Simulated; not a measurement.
# BIr3Pd: what a guessed cell relaxes into, part 2 of 3

The task: take a trial cell of BIr3Pd to zero force and stress.

DFT PBE, scalar-relativistic, plane waves, PAW. The steps go on from the part before.

## Step 3: A loose first relaxation

Input file input.yaml:

```yaml
crystal:
  lattice:
    - [3.84536528, 0.0, 0.0]
    - [0.0, 3.84536528, 0.0]
    - [0.0, 0.0, 3.84536528]
  atoms:
    - { symbol: B, position: [0.0, 0.0, 0.0] }
    - { symbol: Pd, position: [0.5, 0.5, 0.5] }
    - { symbol: Ir, position: [0.0, 0.5, 0.5] }
    - { symbol: Ir, position: [0.5, 0.5, 0.0] }
    - { symbol: Ir, position: [0.5, 0.0, 0.5] }
basis:
  ecutwfc: 420
kpoints:
  mp_grid: { grid: [4, 4, 4] }
hamiltonian:
  xc: pbe
scf:
  occupations: { method: gaussian, width: 0.1 }
  lower_state_search: "off"
output:
  forces: true
  stress: true
  eigenvalues: true
relax:
  adjacent_minimum: "off"
  f_tol: 0.04
  max_steps: 70
  cell: { stress_tol: 0.4 }
```

The run is started by

```console
$ dft run input.yaml --threads 1 --pin off --max-ram 2560MiB --backend cpu --events-out ev --progress --plain --runs-dir out
```

Log:

```text
Warning: RAYON_NUM_THREADS=1 ignored (pool sized by the plan → 1); use --threads N
Engine: dft, x86_64-unknown-linux-gnu
Pseudopotentials: kind: paw
Pseudopotential: B, paw, valence charge 3, recommended cutoff 420 eV (normal), B.paw
Pseudopotential: Pd, paw, valence charge 18, recommended cutoff 420 eV (normal), Pd.paw
Pseudopotential: Ir, paw, valence charge 17, recommended cutoff 420 eV (normal), Ir.paw
Functional definition: PBE
  parameter kappa = 0.804
  parameter beta = 0.06672455060314922
  exchange = pbe_x(kappa = kappa, mu = beta*pi^2/3)
  correlation = pbe_c(beta = beta)
Crystal: 5 atoms, lattice volume = 56.861 Å³
Basis set: ecut = 420 eV, 1141 PW (Γ), exchange–correlation on 54×54×54 points (8 copies of the dense FFT grid, shifted against one another)
Bands: 44, of which v1, the nominal top of the filled ones, is band 36 counted from 1 (35 counted from 0)
Symmetry: 48 space group operations
Space group: Pm-3m (ITA 221), of the structure as read, at distance tolerance 3.8e-5 Å
k-points: 10 of 64
Non-local potential: B, projectors of the file, l = 0: 2, l = 1: 2, l = 2: 1
Non-local potential: Pd, projectors of the file, l = 0: 2, l = 1: 2, l = 2: 2, l = 3: 1
Non-local potential: Ir, projectors of the file, l = 0: 3, l = 1: 2, l = 2: 2, l = 3: 1
PAW form: soft (Blöchl's): semilocal exchange-correlation on the pseudo side does not see the compensation charge
PAW one-centre angular grid: B, 110 points (default); XC on 64 Gauss nodes
PAW one-centre angular grid: Pd, 590 points (default); XC on 64 Gauss nodes
PAW one-centre angular grid: Ir, 590 points (default); XC on 64 Gauss nodes
Initial density: superposition of atomic densities (neutral atoms: chi_scale 0, normalization atom), corrected by the library's trained network
Initial wavefunctions: pseudopotential atomic-orbital guess
Functional: x = pbe(κ = 0.804, μ = 0.2195149727645171), c = pbe(β = 0.06672455060314922)
SCF iter   1: F=—  HF=-42894.194766 eV  |F-HF|=—  |Δ(HF+E_count)|=         —  Δρ=2.92e-2  dr2=6.01e-1  ethr=1.77e-3  ⟨swp⟩=6.2  Hψ=1669  notcnv=0
preconditioner: auto → Kerker (q_TF=auto, 2.838 Å⁻¹)  [metal: Δε(μ)=0.096 eV  Ē_g=9.355 eV  σ=0.100 eV  W_gap=0.47  n_scr=26 (ndim 8)  ℏωp=31.1 eV  f_vac=0.000  D(μ)=7.58/eV (n_scr^D=122)]
SCF iter   2: F=—  HF=-42894.151458 eV  |F-HF|=—  |Δ(HF+E_count)|=   4.33e-2  Δρ=1.28e-2  dr2=1.25e-1  ethr=8.35e-4  ⟨swp⟩=1.8  Hψ=548  notcnv=0  defer=12
preconditioner: auto → Resta (q_TF=auto, 2.838 Å⁻¹)  ε∞=12.0  [insulator: Δε(μ)=0.096 eV  Ē_g=9.385 eV  σ=0.100 eV  W_gap=0.50  n_scr=26 (ndim 8)  ℏωp=31.1 eV  f_vac=0.000  D(μ)=8.14/eV (n_scr^D=122)  ε∞_Penn≈12.0]
SCF iter   3: F=—  HF=-42894.131666 eV  |F-HF|=—  |Δ(HF+E_count)|=   1.98e-2  Δρ=3.51e-3  dr2=3.20e-3  ethr=1.73e-4  ⟨swp⟩=2.1  Hψ=538  notcnv=0  defer=12
SCF iter   4: F=—  HF=-42894.131442 eV  |F-HF|=—  |Δ(HF+E_count)|=   2.24e-4  Δρ=7.70e-4  dr2=3.66e-4  ethr=4.44e-6  ⟨swp⟩=2.1  Hψ=724  notcnv=0  defer=12
SCF iter   5: F=—  HF=-42894.131404 eV  |F-HF|=—  |Δ(HF+E_count)|=   3.83e-5  Δρ=2.20e-4  dr2=1.87e-5  ethr=5.08e-7  ⟨swp⟩=2.1  Hψ=588  notcnv=0  defer=12
SCF iter   6: F=—  HF=-42894.131335 eV  |F-HF|=—  |Δ(HF+E_count)|=   6.94e-5  Δρ=5.59e-5  dr2=1.17e-6  ethr=2.60e-8  ⟨swp⟩=2.3  Hψ=658  notcnv=0  defer=12
SCF iter   7: F=-42894.131335 eV  HF=-42894.131335 eV  |F-HF|=6.86e-9  |Δ(HF+E_count)|=   4.61e-8  Δρ=6.98e-6  dr2=2.88e-8  ethr=1.39e-10  ⟨swp⟩=8.1  Hψ=1724  notcnv=0
SCF 1 converged in 7 iterations: F = -42894.131335 eV  dr2 = 2.88e-8
relax step   1: F+E_penalty+E_count = -42894.13133471 eV  Δ(F+E_penalty+E_count) = +0.000e0 eV  max|allowed force component| = 2.262e-28 eV/Å  Δτ_max = 0.0000 Å  P = +304.510 GPa  Ω = 56.861 Å³  (7 SCF iters, dr2 threshold 1.00e-7 eV, accepted)
Crystal: 5 atoms, lattice volume = 65.589 Å³
Basis set: ecut = 420 eV, 1309 PW (Γ), exchange–correlation on 54×54×54 points (8 copies of the dense FFT grid, shifted against one another)
Initial density: handed on by an earlier stage of this run
Initial wavefunctions: those handed on with the density
iter 1 solved again at ethr=4.73e-4 eV; its pass at ethr=3.10e-3 eV (dr2=3.40e-1 eV) is discarded
SCF iter   1: F=—  HF=-42906.610375 eV  |F-HF|=—  |Δ(HF+E_count)|=         —  Δρ=2.11e-2  dr2=3.37e-1  ethr=4.73e-4  ⟨swp⟩=1.0  Hψ=1944  notcnv=0
preconditioner: auto → Kerker (q_TF=auto, 2.771 Å⁻¹)  [metal: Δε(μ)=0.026 eV  Ē_g=8.077 eV  σ=0.100 eV  W_gap=0.15  n_scr=26 (ndim 8)  ℏωp=29.0 eV  f_vac=0.000  D(μ)=12.99/eV (n_scr^D=250)]
SCF iter   2: F=—  HF=-42906.563666 eV  |F-HF|=—  |Δ(HF+E_count)|=   4.67e-2  Δρ=1.12e-2  dr2=9.88e-2  ethr=4.68e-4  ⟨swp⟩=1.0  Hψ=440  notcnv=0
SCF iter   3: F=—  HF=-42906.542872 eV  |F-HF|=—  |Δ(HF+E_count)|=   2.08e-2  Δρ=1.97e-3  dr2=1.73e-3  ethr=1.37e-4  ⟨swp⟩=2.6  Hψ=741  notcnv=0
SCF iter   4: F=—  HF=-42906.542548 eV  |F-HF|=—  |Δ(HF+E_count)|=   3.24e-4  Δρ=3.18e-4  dr2=7.61e-5  ethr=2.40e-6  ⟨swp⟩=2.2  Hψ=626  notcnv=0
SCF iter   5: F=—  HF=-42906.542510 eV  |F-HF|=—  |Δ(HF+E_count)|=   3.82e-5  Δρ=7.57e-5  dr2=3.18e-6  ethr=1.06e-7  ⟨swp⟩=2.6  Hψ=762  notcnv=0
SCF iter   6: F=-42906.542510 eV  HF=-42906.542510 eV  |F-HF|=2.59e-7  |Δ(HF+E_count)|=   2.11e-7  Δρ=2.31e-5  dr2=3.79e-7  ethr=6.94e-10  ⟨swp⟩=6.0  Hψ=1688  notcnv=0
SCF 2 converged in 6 iterations: F = -42906.542510 eV  dr2 = 3.79e-7
relax step   2: F+E_penalty+E_count = -42906.54250954 eV  Δ(F+E_penalty+E_count) = -1.241e1 eV  max|allowed force component| = 1.111e-28 eV/Å  Δτ_max = 0.0000 Å  P = +166.008 GPa  Ω = 65.589 Å³  energy of the carried Pulay correction = -1.604e-2 eV  (6 SCF iters, dr2 threshold 5.00e-7 eV, accepted)
Crystal: 5 atoms, lattice volume = 75.167 Å³
Basis set: ecut = 420 eV, 1419 PW (Γ), exchange–correlation on 54×54×54 points (8 copies of the dense FFT grid, shifted against one another)
iter 1 solved again at ethr=7.76e-4 eV; its pass at ethr=3.10e-3 eV (dr2=5.58e-1 eV) is discarded
SCF iter   1: F=—  HF=-42913.820369 eV  |F-HF|=—  |Δ(HF+E_count)|=         —  Δρ=2.16e-2  dr2=5.57e-1  ethr=7.76e-4  ⟨swp⟩=1.0  Hψ=1890  notcnv=0
preconditioner: auto → Kerker (q_TF=auto, 2.709 Å⁻¹)  [metal: Δε(μ)=0.025 eV  Ē_g=6.935 eV  σ=0.100 eV  W_gap=0.14  n_scr=26 (ndim 8)  ℏωp=27.1 eV  f_vac=0.000  D(μ)=15.46/eV (n_scr^D=256)]
SCF iter   2: F=—  HF=-42913.761769 eV  |F-HF|=—  |Δ(HF+E_count)|=   5.86e-2  Δρ=1.08e-2  dr2=1.49e-1  ethr=7.74e-4  ⟨swp⟩=1.0  Hψ=440  notcnv=0
SCF iter   3: F=—  HF=-42913.735009 eV  |F-HF|=—  |Δ(HF+E_count)|=   2.68e-2  Δρ=2.39e-3  dr2=7.70e-3  ethr=2.07e-4  ⟨swp⟩=1.0  Hψ=472  notcnv=0
SCF iter   4: F=—  HF=-42913.734216 eV  |F-HF|=—  |Δ(HF+E_count)|=   7.93e-4  Δρ=7.52e-4  dr2=2.14e-4  ethr=1.07e-5  ⟨swp⟩=1.9  Hψ=535  notcnv=0
SCF iter   5: F=—  HF=-42913.734109 eV  |F-HF|=—  |Δ(HF+E_count)|=   1.08e-4  Δρ=1.12e-4  dr2=1.06e-5  ethr=2.98e-7  ⟨swp⟩=2.0  Hψ=628  notcnv=0
SCF iter   6: F=—  HF=-42913.734108 eV  |F-HF|=—  |Δ(HF+E_count)|=   8.03e-7  Δρ=2.88e-5  dr2=5.93e-7  ethr=1.48e-8  ⟨swp⟩=2.3  Hψ=613  notcnv=0
SCF iter   7: F=-42913.734108 eV  HF=-42913.734108 eV  |F-HF|=9.61e-9  |Δ(HF+E_count)|=   2.36e-8  Δρ=6.20e-6  dr2=3.35e-8  ethr=6.94e-10  ⟨swp⟩=5.6  Hψ=1554  notcnv=0
SCF 3 converged in 7 iterations: F = -42913.734108 eV  dr2 = 3.35e-8
relax step   3: F+E_penalty+E_count = -42913.73410772 eV  Δ(F+E_penalty+E_count) = -7.192e0 eV  max|allowed force component| = 6.626e-30 eV/Å  Δτ_max = 0.0000 Å  P = +83.207 GPa  Ω = 75.167 Å³  energy of the carried Pulay correction = -3.123e-2 eV  (7 SCF iters, dr2 threshold 5.00e-7 eV, accepted)
[... from here on, the SCF cycles and remarks between the steps are left out ...]
relax step   4: F+E_penalty+E_count = -42917.32646845 eV  Δ(F+E_penalty+E_count) = -3.592e0 eV  max|allowed force component| = 1.900e-29 eV/Å  Δτ_max = 0.0000 Å  P = +31.568 GPa  Ω = 85.635 Å³  energy of the carried Pulay correction = -4.553e-2 eV  (7 SCF iters, dr2 threshold 5.00e-7 eV, accepted)
relax step   5: F+E_penalty+E_count = -42918.17194225 eV  Δ(F+E_penalty+E_count) = -8.455e-1 eV  max|allowed force component| = 7.363e-29 eV/Å  Δτ_max = 0.0000 Å  P = -5.777 GPa  Ω = 97.337 Å³  energy of the carried Pulay correction = -5.931e-2 eV  (8 SCF iters, dr2 threshold 5.00e-7 eV, accepted)
relax step   6: F+E_penalty+E_count = -42918.21213185 eV  Δ(F+E_penalty+E_count) = -4.019e-2 eV  max|allowed force component| = 1.062e-29 eV/Å  Δτ_max = 0.0000 Å  P = -0.221 GPa  Ω = 95.323 Å³  energy of the carried Pulay correction = -5.708e-2 eV  (6 SCF iters, dr2 threshold 5.00e-7 eV, accepted)
relax step   7: F+E_penalty+E_count = -42919.11051721 eV  Δ(F+E_penalty+E_count) = -8.984e-1 eV  max|allowed force component| = 8.322e-30 eV/Å  Δτ_max = 0.0000 Å  P = +13.915 GPa  Ω = 95.323 Å³  stress off target by 1.39e1 GPa  SCF on the basis re-selected at this cell (its energy is not comparable with the rows above)  (8 SCF iters)
relax step   8: F+E_penalty+E_count = -42919.41617600 eV  Δ(F+E_penalty+E_count) = -3.057e-1 eV  max|allowed force component| = 2.390e-29 eV/Å  Δτ_max = 0.0000 Å  P = +6.136 GPa  Ω = 100.346 Å³  energy of the carried Pulay correction = -2.825e-3 eV  (7 SCF iters, dr2 threshold 5.00e-7 eV, accepted)
relax step   9: F+E_penalty+E_count = -42919.50580982 eV  Δ(F+E_penalty+E_count) = -8.963e-2 eV  max|allowed force component| = 1.766e-29 eV/Å  Δτ_max = 0.0000 Å  P = +0.940 GPa  Ω = 104.696 Å³  energy of the carried Pulay correction = -6.482e-3 eV  (6 SCF iters, dr2 threshold 5.00e-7 eV, accepted)
relax step  10: F+E_penalty+E_count = -42919.50758361 eV  Δ(F+E_penalty+E_count) = -1.774e-3 eV  max|allowed force component| = 3.379e-29 eV/Å  Δτ_max = 0.0000 Å  P = +0.077 GPa  Ω = 105.524 Å³  energy of the carried Pulay correction = -7.323e-3 eV  (6 SCF iters, dr2 threshold 5.00e-7 eV, accepted)
iter 1 solved again at ethr=1.29e-7 eV; its pass at ethr=3.10e-3 eV (dr2=9.27e-5 eV) is discarded
SCF iter   1: F=—  HF=-42919.509651 eV  |F-HF|=—  |Δ(HF+E_count)|=         —  Δρ=4.89e-4  dr2=9.87e-6  ethr=1.29e-7  ⟨swp⟩=2.8  Hψ=2629  notcnv=0
preconditioner: auto → Kerker (q_TF=auto, 2.560 Å⁻¹)  [metal: Δε(μ)=0.004 eV  Ē_g=4.638 eV  σ=0.100 eV  W_gap=0.02  n_scr=26 (ndim 8)  ℏωp=22.9 eV  f_vac=0.000  D(μ)=20.70/eV (n_scr^D=388)]
SCF iter   2: F=—  HF=-42919.510691 eV  |F-HF|=—  |Δ(HF+E_count)|=   1.04e-3  Δρ=2.49e-4  dr2=2.50e-6  ethr=1.37e-8  ⟨swp⟩=2.2  Hψ=594  notcnv=0
SCF iter   3: F=—  HF=-42919.511099 eV  |F-HF|=—  |Δ(HF+E_count)|=   4.08e-4  Δρ=7.20e-6  dr2=1.06e-8  ethr=3.48e-9  ⟨swp⟩=2.0  Hψ=749  notcnv=0
iter 4 did not close the SCF: its close was put off for the readings that it lacked (scf_convergence_deferred on its scf_iter line)
SCF iter   4: F=-42919.511099 eV  HF=-42919.511099 eV  |F-HF|=2.04e-10  |Δ(HF+E_count)|=   1.46e-7  Δρ=1.40e-6  dr2=1.27e-9  ethr=1.47e-11  ⟨swp⟩=2.2  Hψ=649  notcnv=0
iter 5 did not close the SCF: its close was put off for the readings that it lacked (scf_convergence_deferred on its scf_iter line)
SCF iter   5: F=-42919.511099 eV  HF=-42919.511099 eV  |F-HF|=7.28e-11  |Δ(HF+E_count)|=  8.29e-10  Δρ=4.09e-7  dr2=9.61e-11  ethr=1.77e-12  ⟨swp⟩=2.3  Hψ=622  notcnv=0
SCF iter   6: F=-42919.511099 eV  HF=-42919.511099 eV  |F-HF|=7.28e-12  |Δ(HF+E_count)|=  1.02e-10  Δρ=1.22e-7  dr2=1.38e-11  ethr=1.00e-12  ⟨swp⟩=1.7  Hψ=1076  notcnv=0
SCF 11 converged in 6 iterations: F = -42919.511099 eV  dr2 = 1.38e-11
relax step  11: F+E_penalty+E_count = -42919.51109896 eV  Δ(F+E_penalty+E_count) = -3.515e-3 eV  max|allowed force component| = 1.872e-29 eV/Å  Δτ_max = 0.0000 Å  P = -0.028 GPa  Ω = 105.524 Å³  stress off target by 2.83e-2 GPa  SCF on the basis re-selected at this cell (its energy is not comparable with the rows above)  (6 SCF iters)
basis re-selected at this cell: Δ(F+E_penalty+E_count) = -3.515e-3 eV, ΔP = -0.105 GPa vs the last step (what re-selecting the basis moved, of the pressure what is left beyond the Pulay correction that the steps carried, after the strain that the cell walked since its last selection, with what the two solves' SCF thresholds leave and, on support functions, any second-order correction that the steps lacked; it is no measure of the basis error at this ecutwfc). This SCF's stress stands 2.83e-2 GPa from its target on what of the cell is left free (relax.cell.stress_tol is 4.00e-1 GPa) and its largest allowed force component is 1.87e-29 eV/Å (relax.f_tol is 4.00e-2 eV/Å): within both
SCF converged after 6 iterations
Free energy (F): -42919.511099 eV
Harris-Foulkes:  -42919.511099 eV  (|F-HF|=7.28e-12)
Internal energy: -42919.407578 eV  (E = F + TS)
E sigma→0 (E₀):  -42919.459338 eV
Entropy (-TS):   -0.103521 eV (-20.704 meV/atom)
Fermi energy:    11.728953 eV
--- Per-component energies (eV) ---
  E_band       = -1169.118473
  E_kinetic    = 2411.492521
  E_local      = -9920.949960  (includes V_loc(G=0)·N_el)
  E_nonlocal   = 457.101376
  E_hartree    = 4021.932562
  E_xc         = -989.862132
  E_vxc        = -1129.756827  (∫ρ·V_xc dr)
  E_paw        = -31500.746750  (= ΣΔE_a)
  E_vpaw       = -1030.871308  (= ΣTr[D̂ρ^β])
  E_aug_tail   = 0.000324  (compensation charges beyond the density's cutoff)
  E_ewald      = -7398.375519
  E_smearing   = -0.103521  (= −TS)
  E_closure    = 0.000000  (closes the sum)
  Σ components = -42919.511099   (vs F -42919.511099, Δ=0.00e0)
--- Forces (eV/Å), atoms counted from 1 ---
  atom   1  B      0.00000000    -0.00000000     0.00000000
  atom   2  Pd     0.00000000    -0.00000000    -0.00000000
  atom   3  Ir    -0.00000000    -0.00000000     0.00000000
  atom   4  Ir    -0.00000000    -0.00000000     0.00000000
  atom   5  Ir     0.00000000     0.00000000    -0.00000000
  max |Σ_I F_I| component: 2.72e-29 eV/Å
--- Stress (GPa, compression-positive) ---
       -0.028332      -0.000000      -0.000000
       -0.000000      -0.028332      -0.000000
       -0.000000      -0.000000      -0.028332
  P = ⅓ Tr σ = -0.0283 GPa (-0.283 kbar)
--- Band table (eV; the first three rows and the last of 10) ---
  k-point 0: bands = ["-79.6175", "-79.6126", "-79.6126", "-74.3832", "-40.2501", "-40.2501", "-40.2501", "-36.8279", "-36.8279", "-36.8279", "-36.3191", "-36.3191", "-36.3191", "-36.3157", "-36.3157", "-36.3157", "4.1974", "4.7246", "4.7246", "5.6209", "5.6209", "5.6209", "6.4980", "9.4293", "9.4293", "10.9020", "10.9020", "10.9020", "11.0984", "11.6713", "11.6713", "11.6713", "11.8160", "11.8160", "11.8160", "11.8906", "11.8906", "11.8906", "12.0175", "12.9894", "12.9894", "15.6395", "15.6395", "15.6395"]
  k-point 1: bands = ["-79.6168", "-79.6130", "-79.6125", "-74.3838", "-40.2496", "-40.2496", "-40.2012", "-36.8928", "-36.8278", "-36.8278", "-36.3193", "-36.3191", "-36.3191", "-36.3165", "-36.3165", "-36.3158", "4.5245", "4.7371", "5.3259", "5.6423", "5.9052", "5.9052", "6.7137", "9.0410", "9.7514", "10.3510", "10.3510", "10.3751", "10.7012", "10.7012", "10.8435", "11.6718", "11.7105", "11.7404", "11.7404", "11.8070", "11.8516", "12.2329", "12.9117", "13.0429", "13.0429", "14.7305", "15.9431", "15.9431"]
  k-point 2: bands = ["-79.6158", "-79.6137", "-79.6126", "-74.3844", "-40.2492", "-40.2492", "-40.1505", "-36.9596", "-36.8278", "-36.8278", "-36.3195", "-36.3191", "-36.3191", "-36.3174", "-36.3174", "-36.3159", "4.7494", "4.7866", "5.6640", "6.1375", "6.2738", "6.2738", "7.3888", "8.9320", "9.1851", "9.5651", "9.5651", "10.3139", "10.4313", "10.4313", "10.7842", "10.8751", "11.1319", "11.3860", "11.6723", "11.7099", "11.7099", "11.7992", "12.8584", "13.9103", "13.9103", "15.1527", "15.7400", "15.7400"]
  k-point 9: bands = ["-79.6137", "-79.6137", "-79.6137", "-74.3868", "-40.1487", "-40.1487", "-40.1487", "-36.9926", "-36.9430", "-36.9430", "-36.3404", "-36.3404", "-36.3404", "-36.2981", "-36.2981", "-36.2981", "6.5375", "7.1474", "7.1474", "7.1474", "7.2202", "7.2202", "7.5940", "7.5940", "7.5940", "9.8442", "9.8442", "9.8442", "10.0373", "10.0373", "10.0373", "10.0446", "11.1421", "11.3457", "11.3457", "11.5788", "11.5788", "11.5788", "11.7324", "11.7324", "11.7324", "13.3764", "13.3764", "13.3764"]
--- Relaxed structure (9 steps of the walk, 9 accepted, 2 SCFs on fresh bases) ---
  F+E_penalty+E_count = -42919.51109896 eV   max|allowed force component| = 1.872e-29 eV/Å   (the final SCF, on the basis selected at the relaxed cell)
  cell:  # Å, volume = 105.5237 Å³
    - [4.725523781827336, -8.746931830758698e-34, 2.824697251767946e-33]
    - [2.977166705698602e-33, 4.725523781827336, -2.5679065925163148e-34]
    - [1.6691392851356043e-33, -2.5679065925163143e-34, 4.725523781827337]
  atoms:
    - { symbol: B, position: [-3.3389631486518917e-35, -2.1703260465177785e-35, -1.1686371019859753e-35] }
    - { symbol: Pd, position: [0.5, 0.5, 0.5] }
    - { symbol: Ir, position: [-1.1060315429496684e-34, 0.5, 0.5] }
    - { symbol: Ir, position: [0.5, 0.5, 1.5442704561991342e-35] }
    - { symbol: Ir, position: [0.5, 1.377322298759217e-35, 0.5] }
```

It took 17 s on 1 thread of AMD EPYC 7R43 (Zen 3), shared host; peak memory 0.44 GiB.

The steps of the relaxation:

| step | E - E(step 1) (eV/cell) | largest force component (eV/Å) | pressure (GPa) | volume (Å³) |
| --- | --- | --- | --- | --- |
| 1 | 0.0000 | 0.0000 | 304.51 | 56.86 |
| 2 | -12.4112 | 0.0000 | 166.01 | 65.59 |
| 3 | -19.6028 | 0.0000 | 83.21 | 75.17 |
| 4 | -23.1951 | 0.0000 | 31.57 | 85.63 |
| 5 | -24.0406 | 0.0000 | -5.78 | 97.34 |
| 6 | -24.0808 | 0.0000 | -0.22 | 95.32 |
| 7 | -24.9792 | 0.0000 | 13.92 | 95.32 |
| 8 | -25.2848 | 0.0000 | 6.14 | 100.35 |
| 9 | -25.3745 | 0.0000 | 0.94 | 104.70 |
| 10 | -25.3762 | 0.0000 | 0.08 | 105.52 |
| 11 | -25.3798 | 0.0000 | -0.03 | 105.52 |

Step 1 is the start. Steps 7, 11 each repeat the geometry before them on a plane-wave basis chosen anew, so the energy can jump there without any move.

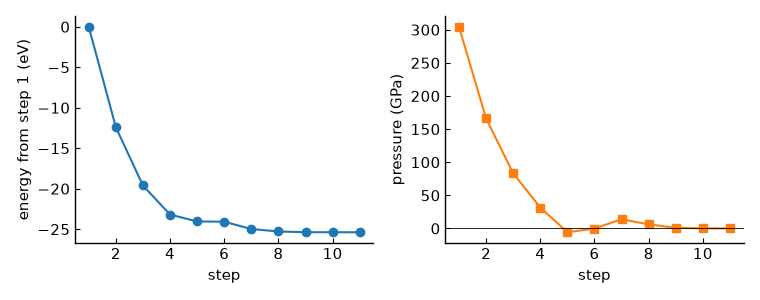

Energy and pressure along the relaxation.

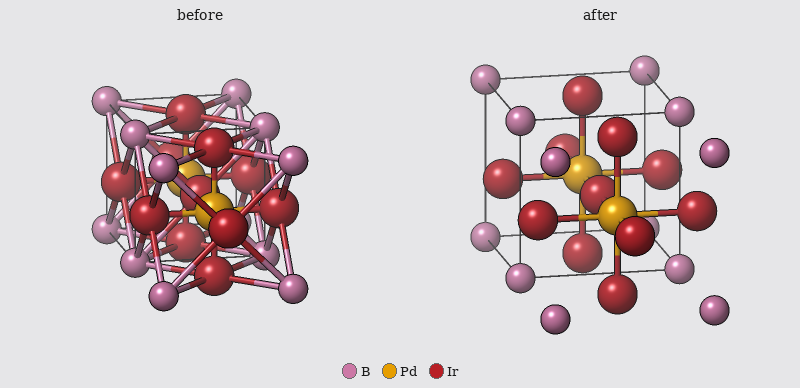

Before and after, at one scale.

|  | before | after | change |
| --- | --- | --- | --- |
| a (Å) | 3.845 | 4.726 | +22.9 % |
| b (Å) | 3.845 | 4.726 | +22.9 % |
| c (Å) | 3.845 | 4.726 | +22.9 % |
| volume (Å³/atom) | 11.37 | 21.10 | +85.6 % |
| shortest distance (Å) | 1.923 | 2.363 | +22.9 % |
| space group (0.01 Å) | Pm-3m | Pm-3m | same |

The run keeps the 48 symmetry operations of the start, so it could not have lowered the symmetry.

## Step 4: Spin check on a coarse mesh

Input file input.yaml:

```yaml
crystal:
  lattice:
    - [4.7255237818, 0.0, 0.0]
    - [0.0, 4.7255237818, 0.0]
    - [0.0, 0.0, 4.7255237818]
  atoms:
    - { symbol: B, position: [0.0, 0.0, 0.0] }
    - { symbol: Pd, position: [0.5, 0.5, 0.5], spin: 1.0 }
    - { symbol: Ir, position: [0.0, 0.5, 0.5], spin: 1.0 }
    - { symbol: Ir, position: [0.5, 0.5, 0.0], spin: 1.0 }
    - { symbol: Ir, position: [0.5, 0.0, 0.5], spin: 1.0 }
basis:
  ecutwfc: 420
kpoints:
  mp_grid: { grid: [4, 4, 4] }
hamiltonian:
  xc: pbe
scf:
  occupations: { method: gaussian, width: 0.1 }
  lower_state_search: "off"
output:
  forces: true
  stress: true
  eigenvalues: true
  populations: true
magnetization:
  spin_polarized: true
```

The run is started by

```console
$ dft run input.yaml --threads 1 --pin off --max-ram 2560MiB --backend cpu --events-out ev --progress --plain --runs-dir out
```

Log (excerpt; [...] marks lines left out):

```text
[...]
SCF converged after 16 iterations
Magnetization: 3.1964 μB (37.5982 up, 34.4018 down)
Absolute magnetization: 3.4354 μB (∫|ρ↑−ρ↓|, with the PAW one-centre terms)
Spin contamination: 0.0417 ħ² per cell (⟨S²⟩ above its minimum at these occupations)
[...]
        0.000000       1.154981       0.000000
        0.000000       0.000000       1.154981
  P = ⅓ Tr σ = 1.1550 GPa (11.550 kbar)
--- Band table (eV; the first three rows and the last of 20) ---
[...]
--- Löwdin populations: 5 sites ---
  site symbol       q [e]    m [muB]
     0      B      3.4202    -0.0953
     1     Pd     16.9296     0.4661
     2     Ir     16.9713     0.9582
     3     Ir     16.9713     0.9582
     4     Ir     16.9713     0.9582
  spilling = 0.010227 (of n_electrons = 72.000000)
```

Run time: 6.9 s. Hardware: 1 thread of AMD EPYC 7R43 (Zen 3), shared host; peak memory 0.45 GiB.

By site:

```csv
atom,moment in the atom's sphere (μB),Löwdin electrons
B1,-0.07,3.42
Pd2,0.52,16.93
Ir3,0.77,16.97
Ir4,0.77,16.97
Ir5,0.77,16.97
```

The Löwdin counts miss 0.74 of the 72 electrons, which the atomic orbitals do not span, so they are no charges.

The same cell is solved with trial moments on Ir and Pd. The largest site moment that stays is 0.77 μB and the cell's total 3.20 μB. The workflow keeps spin only above 0.25 μB on a site, so spin is kept from here on.

(Part 2 of 3 ends here.)
